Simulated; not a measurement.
Run report: CsBH₄, band-structure calculation (part 1 of 2)

- system: CsBH₄ (I-4m2, 6 atoms in the cell)
- method: DFT, HSE06, plane waves, PAW, no spin polarisation (unnamed code)

The structure derives from a Materials Project entry. The geometry comes from this level: r2SCAN (a point of a series of strains). It belongs to a series of runs on one base structure; here: uniaxial_x strain -0.9%. Figures and captions count atoms from 1; the log counts them from 0 in places.

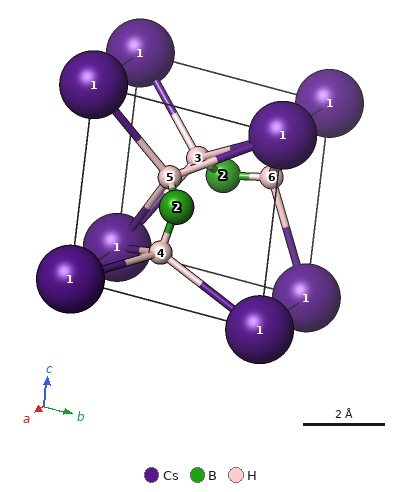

The structure as given in the input (ball-and-stick view of the reduced cell, seen slightly off an axis; atoms are numbered from 1 in the order of the input). An atom can appear more than once, as a periodic image.

### Input
```yaml
crystal:
  lattice:
    - [0.0, 3.6675110568, 3.6675110568]
    - [3.6356037106, 0.0, 3.6675110568]
    - [3.6356037106, 3.6675110568, 0.0]
  atoms:
    - { symbol: Cs, position: [0.0, 0.0, 0.0] }
    - { symbol: B, position: [0.5, 0.5, 0.5] }
    - { symbol: H, position: [0.595843604, 0.597252746, 0.597252746] }
    - { symbol: H, position: [0.2096509041, 0.597252746, 0.597252746] }
    - { symbol: H, position: [0.597252746, 0.595843604, 0.2096509041] }
    - { symbol: H, position: [0.597252746, 0.2096509041, 0.595843604] }
kpoints:
  mp_grid: { grid: [4, 4, 4] }
  band_path:
    path:
      - [0.0, 0.0, 0.0]
      - [-0.5, -0.5, 0.0]
      - [-0.375, -0.375, 0.25]
      - [-0.375, 0.0, 0.375]
      - [0.0, 0.0, 0.5]
      - [-0.5, -0.25, 0.25]
      - [0.5, 0.0, 0.5]
      - [0.0, 0.5, 0.5]
    npoints: 1
hamiltonian:
  xc: hse06
scf:
  occupations: { method: fixed }
  n_extra_bands: 5
output:
  forces: true
  stress: true
  eigenvalues: true
  write_density: true
  write_potential: true
  elf: true
  volumetric_format: npy
```

Hardware: 4 threads of Arm Neoverse N1, 24 GiB of memory available, shared host.

Run as:
```bash
dft run input.yaml --threads 4 --pin off --max-ram 4608MiB --backend cpu --events-out ev --progress --plain --runs-dir out
```

### Log
```
Warning: output.stress: scf.convergence.dr2_threshold = 1e-7 eV (the SCF's general default) is looser than the 6e-10 eV advised for a printed stress (1e-10 eV for each atom of the cell: 6). What an SCF threshold leaves in a stress goes as its square root, and in the free energy as the threshold itself, and one threshold admits the most on a small cell: of the crystals measured, under no hybrid functional and no lock of the moments, on runs that ended without the residual-converged pass, on stresses that held no estimate of that error, the worst erred by over 100 MPa in a component at 1e-7 eV an atom and by under 5 at 1e-10. Set scf.convergence.dr2_threshold to 6e-10 eV or tighter. The threshold is an SCF's pass mark: one that does not reach it within its budget of iterations ends unconverged, or closes short of it on a stop that the run arms, and scf.convergence.dr2_threshold's page says what that costs each kind of run
Warning: output.stress: scf.exx.energy_threshold = 1e-6 eV is looser than the 6e-8 eV advised for a stress under a hybrid functional (1e-8 eV for each atom of the cell: 6). Every SCF of the exchange loop can meet its threshold on dr2 while the loop round them stops early: no threshold on dr2 bounds what that leaves in the stress. Set scf.exx.energy_threshold to 6e-8 eV or tighter. The threshold is the loop's pass mark: a loop that does not reach it within its budget of cycles ends unconverged, and scf.exx.energy_threshold's page has the law
scf.n_extra_bands = 5 over 8 filled bands (N_el = 16.0): the run solves 13 bands
Engine: dft, aarch64-unknown-linux-gnu
Pseudopotentials: kind: paw
Pseudopotential: Cs, paw, valence charge 9, recommended cutoff 420 eV (normal), Cs.paw
Pseudopotential: B, paw, valence charge 3, recommended cutoff 420 eV (normal), B.paw
Pseudopotential: H, paw, valence charge 1, recommended cutoff 420 eV (normal), H.paw
Functional definition: HSE06
  parameter a = 0.25
  parameter omega = 0.11/bohr
  exchange = pbe_x - a*pbe_x_sr(omega) + a*exact_x_sr(omega)
  correlation = pbe_c
davidson cushion auto → on  (no smearing: the cushion is to keep the highest requested band from converging to the state above it; pin scf.eigensolver.cushion to override)
Crystal: 6 atoms, lattice volume = 97.802 Å³
Basis set: ecut = 420 eV, 1909 PW (Γ), exchange–correlation on 72×72×72 points (8 copies of the dense FFT grid, shifted against one another)
Bands: 13, of which v1, the nominal top of the filled ones, is band 8 counted from 1 (7 counted from 0)
Symmetry: 8 space group operations
Space group: I-4m2 (ITA 119), of the structure as read, at distance tolerance 4.6e-5 Å
k-points: 13 of 64 (time reversal used)
Non-local potential: Cs, projectors of the file, l = 0: 3, l = 1: 2, l = 2: 2, l = 3: 2
Non-local potential: B, projectors of the file, l = 0: 2, l = 1: 2, l = 2: 1
Non-local potential: H, projectors of the file, l = 0: 2, l = 1: 1
PAW form: soft (Blöchl's): semilocal exchange-correlation on the pseudo side does not see the compensation charge
PAW frozen core: Cs, regenerated for the run's functional, and the local potential with it (the file was generated under x = pbe(κ = 0.804, μ = 0.2195149727645171), c = pbe(β = 0.06672455060314922))
PAW frozen core: B, regenerated for the run's functional, and the local potential with it (the file was generated under x = pbe(κ = 0.804, μ = 0.2195149727645171), c = pbe(β = 0.06672455060314922))
PAW one-centre angular grid: Cs, 194 points (default); XC on 96 Gauss nodes
PAW one-centre angular grid: B, 110 points (default); XC on 64 Gauss nodes
PAW one-centre angular grid: H, 110 points (default); XC on 64 Gauss nodes
Initial density: superposition of atomic densities (neutral atoms: chi_scale 0, normalization atom), corrected by the library's trained network
Initial wavefunctions: pseudopotential atomic-orbital guess
Functional: x = pbe(κ = 0.804, μ = 0.2195149727645171), c = pbe(β = 0.06672455060314922), warm-up for x = pbe(κ = 0.804, μ = 0.2195149727645171) + 0.25 (exact − pbe) at short range (hse, ω = 0.20786987370883472 Å⁻¹), c = pbe(β = 0.06672455060314922); HSE06 as pw.x's `hse` composes it (authors' and Libxc's form: `xc: wpbeh`)
SCF iter   1: F=—  HF=-5892.596421 eV  |F-HF|=—  |Δ(HF+E_count)|=         —  Δρ=8.16e-4  dr2=1.40e-3  ethr=1.77e-3  ⟨swp⟩=2.2  Hψ=1462  notcnv=0
preconditioner: auto → none  [insulator: Δε(μ)=5.663 eV  Ē_g=11.340 eV  n_scr=14 (ndim 8)  ℏωp=14.0 eV  f_vac=0.080]
SCF iter   2: F=-5892.598788 eV  HF=-5892.598050 eV  |F-HF|=7.38e-4  |Δ(HF+E_count)|=   1.63e-3  Δρ=3.15e-4  dr2=1.69e-4  ethr=8.76e-6  ⟨swp⟩=5.1  Hψ=625  notcnv=0  defer=7
SCF 1 stopped early in 2 iterations: F = -5892.598788 eV  dr2 = 1.69e-4
  greatest PAW one-centre occupation: 0.925 electrons in one spin orbital (limit 2), on the Cs atom at site 0 (counted from 0), in its partial waves of l = 0
Initial density: handed on by an earlier stage of this run
Initial wavefunctions: those handed on with the density
Functional: x = pbe(κ = 0.804, μ = 0.2195149727645171) + 0.25 (exact − pbe) at short range (hse, ω = 0.20786987370883472 Å⁻¹), c = pbe(β = 0.06672455060314922); HSE06 as pw.x's `hse` composes it (authors' and Libxc's form: `xc: wpbeh`)
Exchange kernel: α = 0.2500, screened, ω = 0.2079 Å⁻¹, Wigner–Seitz truncation, v(0) = 1044.9259 eV·Å³, q-mesh 4×4×4, nearest image of the exchange supercell L = 20.66 Å, pair-density grid 20×20×20, without the augmentation charges, whose exchange is taken in its separable form by FFT convolution over the k-point mesh (sized by the pseudopotential files, 30×30×30 at the most), smooth part of the exact exchange by density-matrix convolution
Frozen-core exchange: fock
SCF iter   1: F=—  HF=-5897.882412 eV  |F-HF|=—  |Δ(HF+E_count)|=         —  Δρ=1.95e-3  dr2=2.82e-3  ethr=1.06e-5  ⟨swp⟩=8.0  Hψ=924  notcnv=0
preconditioner: auto → none  [insulator: Δε(μ)=6.867 eV  Ē_g=12.862 eV  n_scr=14 (ndim 8)  ℏωp=14.0 eV  f_vac=0.079]
SCF iter   2: F=—  HF=-5897.882322 eV  |F-HF|=—  |Δ(HF+E_count)|=   9.05e-5  Δρ=8.55e-4  dr2=5.58e-4  ethr=1.06e-5  ⟨swp⟩=3.2  Hψ=493  notcnv=0
SCF iter   3: F=—  HF=-5897.884378 eV  |F-HF|=—  |Δ(HF+E_count)|=   2.06e-3  Δρ=3.10e-4  dr2=8.30e-5  ethr=2.49e-6  ⟨swp⟩=3.9  Hψ=558  notcnv=0
iter 4 solved again at ethr=6.83e-9 eV; its pass at ethr=4.89e-7 eV (dr2=1.09e-6 eV) is discarded
SCF iter   4: F=—  HF=-5897.884365 eV  |F-HF|=—  |Δ(HF+E_count)|=   1.35e-5  Δρ=3.03e-5  dr2=2.66e-6  ethr=6.83e-9  ⟨swp⟩=4.8  Hψ=1056  notcnv=0  defer=3
SCF iter   5: F=—  HF=-5897.884381 eV  |F-HF|=—  |Δ(HF+E_count)|=   1.63e-5  Δρ=3.56e-5  dr2=1.29e-6  ethr=6.83e-9  ⟨swp⟩=4.8  Hψ=648  notcnv=0  defer=1
SCF iter   6: F=-5897.884381 eV  HF=-5897.884381 eV  |F-HF|=5.39e-7  |Δ(HF+E_count)|=   3.33e-7  Δρ=4.49e-6  dr2=4.16e-8  ethr=6.83e-9  ⟨swp⟩=3.0  Hψ=481  notcnv=0
SCF 2 converged in 6 iterations: F = -5897.884381 eV  dr2 = 4.16e-8
  Residual-converged pass: ⟨swp⟩=3.0  Hψ=429  notcnv=0  max |occ|·‖R‖ = 4.1e-6 eV (tolerance 6.7e-6 eV)  dr2=4.16e-8  dr2_onsite=1.42e-9  max |Δocc| = 0.0e0
  greatest PAW one-centre occupation: 0.928 electrons in one spin orbital (limit 2), on the Cs atom at site 0 (counted from 0), in its partial waves of l = 0
hybrid outer 1: dexx = +2.138e-3 eV, tail = 4.65e-6 eV
Exchange kernel: α = 0.2500, screened, ω = 0.2079 Å⁻¹, Wigner–Seitz truncation, v(0) = 1044.9259 eV·Å³, q-mesh 4×4×4, nearest image of the exchange supercell L = 20.66 Å, pair-density grid 20×20×20, without the augmentation charges, whose exchange is taken in its separable form by FFT convolution over the k-point mesh (sized by the pseudopotential files, 30×30×30 at the most), smooth part of the exact exchange by density-matrix convolution
Frozen-core exchange: fock
SCF iter   1: F=—  HF=-5897.884491 eV  |F-HF|=—  |Δ(HF+E_count)|=         —  Δρ=1.98e-5  dr2=3.60e-7  ethr=1.45e-7  ⟨swp⟩=3.2  Hψ=439  notcnv=0
preconditioner: auto → none  [insulator: Δε(μ)=6.885 eV  Ē_g=12.880 eV  n_scr=14 (ndim 8)  ℏωp=14.0 eV  f_vac=0.084]
SCF iter   2: F=—  HF=-5897.884491 eV  |F-HF|=—  |Δ(HF+E_count)|=   8.12e-8  Δρ=7.15e-6  dr2=3.75e-8  ethr=1.98e-9  ⟨swp⟩=4.0  Hψ=513  notcnv=0
SCF iter   3: F=-5897.884491 eV  HF=-5897.884491 eV  |F-HF|=1.87e-10  |Δ(HF+E_count)|=   5.31e-8  Δρ=1.40e-6  dr2=1.61e-9  ethr=1.88e-10  ⟨swp⟩=4.8  Hψ=569  notcnv=0  defer=6
SCF 3 converged in 3 iterations: F = -5897.884491 eV  dr2 = 1.61e-9
  Residual-converged pass: ⟨swp⟩=3.9  Hψ=456  notcnv=0  max |occ|·‖R‖ = 6.9e-7 eV (tolerance 7.7e-7 eV)  dr2=1.64e-9  dr2_onsite=7.31e-11  max |Δocc| = 0.0e0
```

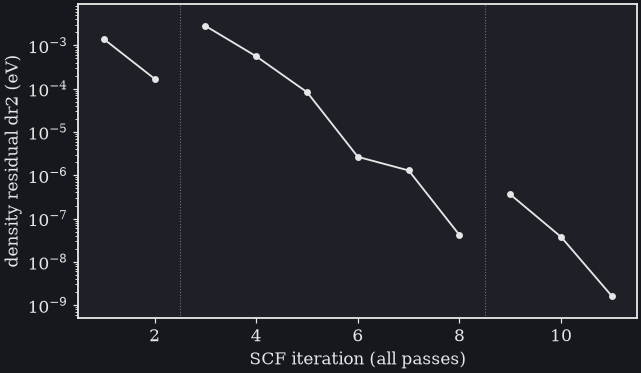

Convergence of the self-consistent field: density residual dr2 against the SCF iteration. The run starts with a semilocal functional; after that each stretch between dotted lines is one SCF of the hybrid functional between two exact rebuilds of the exchange operator by the outer loop. Early passes are stopped at a loose threshold. The passes take 2, 6 and 3 iterations.

```
hybrid outer 2: dexx = +1.009e-7 eV, tail = 5.01e-9 eV, Δε = 6.18e-4 eV (about 1.95e-5 eV left of the loop's levels), ΔF = 1.02e-3 eV/Å (tail 2.04e-4)
the search or the solves at the SCF's close seem to have found levels that the self-consistency loop had missed (the run counts 1). By its estimate they hold under 1e-12 electrons; where the run keeps them, the occupations were computed again with them
NSCF: frozen V_eff on 8 k-points
hybrid SCF converged: 2 outer / 9 inner (+2 warm-up), last move |dexx| = 1.01e-7 eV, tail = 5.01e-9 eV
Stability not checked: this state was not tested for a lower state beside it, because the functional holds exact exchange (a hybrid, or Hartree-Fock), whose exchange loop this test does not read (fock_operator; see scf.lower_state_search)
Free energy (F): -5897.884491 eV
Frozen-core exchange: fock
Harris-Foulkes:  -5897.884491 eV  (|F-HF|=1.87e-10)
Internal energy: -5897.884491 eV  (E = F + TS)
E sigma→0 (E₀):  -5897.884491 eV
Fermi energy:    -1.568875 eV
--- Per-component energies (eV) ---
  E_band       = -111.305265
  E_kinetic    = 248.177640
  E_local      = -422.662304  (includes V_loc(G=0)·N_el)
  E_nonlocal   = 47.743970
  E_hartree    = 137.065960
  E_xc         = -196.475850
  E_vxc        = -171.109611  (∫ρ·V_xc dr)
  E_exx        = -29.049713  (= α·E_x^exact, valence–valence)
  E_paw        = -5171.095303  (= ΣΔE_a)
  E_vpaw       = -29.482127  (= ΣTr[D̂ρ^β])
  E_aug_tail   = -0.005171  (compensation charges beyond the density's cutoff)
  E_ewald      = -511.413364
  E_core_change = -0.170357  (= ΣΔE_core)
  E_smearing   = -0.000000  (= −TS)
  E_closure    = 0.000001  (closes the sum)
  Σ components = -5897.884491   (vs F -5897.884491, Δ=0.00e0)
--- Forces (eV/Å), atoms counted from 1 ---
  atom   1  Cs     0.00000000     0.00000000     0.00000000
  atom   2  B      0.00000000     0.00000000     0.00000000
  atom   3  H      0.00589338     0.00577358     0.00577358
  atom   4  H      0.00589338    -0.00577358    -0.00577358
  atom   5  H     -0.00589338    -0.00577358     0.00577358
  atom   6  H     -0.00589338     0.00577358    -0.00577358
  max |Σ_I F_I| component: 3.47e-17 eV/Å
--- Stress (GPa, compression-positive) ---
        0.499175       0.000000       0.000000
        0.000000       0.278514       0.000000
        0.000000       0.000000       0.278514
  P = ⅓ Tr σ = 0.3521 GPa (3.521 kbar)
--- Band table (eV; the first three rows and the last of 13) ---
  k-point 0: bands = ["-21.2530", "-7.6402", "-7.0361", "-7.0317", "-7.0317", "-1.6381", "-1.6381", "-1.6086", "5.8131", "6.7388", "6.7388", "6.7844", "8.0048"]
  k-point 1: bands = ["-21.2430", "-8.0874", "-7.0381", "-7.0370", "-6.5042", "-2.0148", "-1.7606", "-1.7477", "6.4666", "6.8326", "7.3035", "7.3260", "8.8301"]
  k-point 2: bands = ["-21.2329", "-8.3428", "-7.0443", "-7.0392", "-6.1507", "-2.3868", "-1.8782", "-1.8721", "6.9911", "7.4565", "8.6593", "8.6813", "9.2791"]
  k-point 12: bands = ["-21.2269", "-7.9030", "-7.3311", "-7.2553", "-6.5588", "-1.9374", "-1.9167", "-1.5883", "6.4821", "6.9351", "8.9252", "8.9963", "9.8373"]
```

Run time: the HSE06 single point behind this (6 atoms in its input) needed 55 s of wall time on 4 threads of Arm Neoverse N1. The machine was shared, and the unnamed code was a development build.
